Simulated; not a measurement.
## Single-point calculation, with input and output: CH₈GeN₂

System: CH₈GeN₂.
Method: RKS SVWN5/aug-pcseg-2.

Some settings of this run were made unusual or wrong on purpose. The geometry comes from this level: PBE0-D4/def2-TZVP. Figures and captions count atoms from 1; the log counts them from 0 in places.

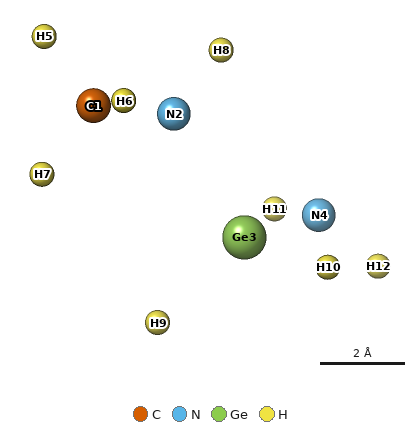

The structure as given in the input (ball-and-stick view, seen at an oblique angle; atoms are numbered from 1 in the order of the input). Sticks are drawn by distance; a stretched bond gets none, so the picture shows separate pieces.

## Input
```yaml
crystal:
  periodic: [false, false, false]
  atoms:
    - {symbol: C, position_ang: [-0.957112, 3.506526, 0.767824]}
    - {symbol: N, position_ang: [-0.927491, 0.785659, 1.041363]}
    - {symbol: Ge, position_ang: [0.804182, -1.191943, -1.200825]}
    - {symbol: N, position_ang: [0.726704, -4.343326, 0.229873]}
    - {symbol: H, position_ang: [-1.566315, 4.403257, 2.529084]}
    - {symbol: H, position_ang: [-2.181126, 4.213111, -0.755791]}
    - {symbol: H, position_ang: [0.957069, 4.183739, 0.381772]}
    - {symbol: H, position_ang: [-2.635294, 0.071460, 1.505682]}
    - {symbol: H, position_ang: [3.418976, 0.090860, -1.458936]}
    - {symbol: H, position_ang: [-0.390322, -1.519738, -3.852583]}
    - {symbol: H, position_ang: [1.750655, -4.523404, 1.830630]}
    - {symbol: H, position_ang: [1.145582, -5.780137, -0.953466]}
basis:
  gaussian: {orbitals: aug-pcseg-2}
hamiltonian: {xc: {name: SVWN5}, pseudopotentials: {relativity: scalar}}
output: {forces: true}
```

Run on 4 threads of Intel Xeon, 15 GiB of memory available, shared host.

Command:
```bash
dft run in.yaml --threads 4 --pin off --events-out ev --progress --plain --max-ram 10444MiB
```

## What the program printed
```
Functional definition: SVWN5
  name "SVWN5"
  cite "Dirac, Proc. Camb. Phil. Soc. 26, 376 (1930) doi:10.1017/S0305004100016108"
  cite "Slater, Phys. Rev. 81, 385 (1951) doi:10.1103/PhysRev.81.385"
  cite "Vosko, Wilk & Nusair, Can. J. Phys. 58, 1200 (1980) doi:10.1139/p80-159"
  exchange = slater_x
  correlation = vwn5_c
1497 factors; their error is unknown
mean field evaluation 1: about -60880.4781 eV, gradient 1.6e2 eV
mean field evaluation 2: about -59802.5548 eV, gradient 2.6e2 eV
mean field evaluation 4: about -60506.9404 eV, gradient 2.1e2 eV
mean field evaluation 8: about -60979.0071 eV, gradient 4.6e0 eV
mean field evaluation 16: about -60980.4274 eV, gradient 3.1e-4 eV
mean field evaluation 32: about -60961.2810 eV, gradient 5.3e1 eV
mean field evaluation 64: about -60978.8025 eV, gradient 1.5e1 eV
mean field evaluation 96: about -60979.6607 eV, gradient 1.2e1 eV
mean field -60980.42739931 eV, -2240.9893729063 hartree, gradient 2.2e-5 eV, S^2 0.000000; 4 other end points of the search recorded, 0 dependent functions left out
the calculation of the forces begins
reference -60980.42751565 eV, -2240.9893771817 hartree; 30, 30 occupied and 351, 351 virtual orbitals, 1497 factors
Total energy: -60980.42751565 eV, -2240.9893771817 hartree
Relativity: scalar
Atom 0 at    -0.957112     3.506526     0.767824 Å, force    -0.024565     1.530825    -0.123538 eV/Å
Atom 1 at    -0.927491     0.785659     1.041363 Å, force    -2.372665    -0.172134     0.446118 eV/Å
Atom 2 at     0.804182    -1.191943    -1.200825 Å, force     0.258248     0.203734    -0.594170 eV/Å
Atom 3 at     0.726704    -4.343326     0.229873 Å, force     2.003351    -1.984742     0.478457 eV/Å
Atom 4 at    -1.566315     4.403257     2.529084 Å, force     0.854295    -1.337690    -2.486219 eV/Å
Atom 5 at    -2.181126     4.213111    -0.755791 Å, force     1.699743    -1.009570     2.128253 eV/Å
Atom 6 at     0.957069     4.183739     0.381772 Å, force    -2.701301    -1.056026     0.550135 eV/Å
Atom 7 at    -2.635294     0.071460     1.505682 Å, force     3.091377     1.474347    -1.030957 eV/Å
Atom 8 at     3.418976     0.090860    -1.458936 Å, force    -1.314855    -0.636094     0.124454 eV/Å
Atom 9 at    -0.390322    -1.519738    -3.852583 Å, force     0.608558     0.166067     1.325366 eV/Å
Atom 10 at     1.750655    -4.523404     1.830630 Å, force    -1.656464     0.162373    -3.164522 eV/Å
Atom 11 at     1.145582    -5.780137    -0.953466 Å, force    -0.445723     2.658910     2.346623 eV/Å
Dipole moment:    -0.001149    -0.033812     0.048456 e Å
```

## Outcome

- outcome: converged
- total energy: −60980.4275 eV
- SCF solution under orbital rotations: stable
- largest force (length of the vector): 3.577 eV/Å
- dipole moment: 0.28 D
- wall time: 9 s (CPU time 30 s)
- peak memory: 0.79 GiB

The input was spoiled on purpose: the coordinates are scaled as if typed in the wrong unit. The run converged all the same; its numbers are those of the faulty input and shouldn't be used.
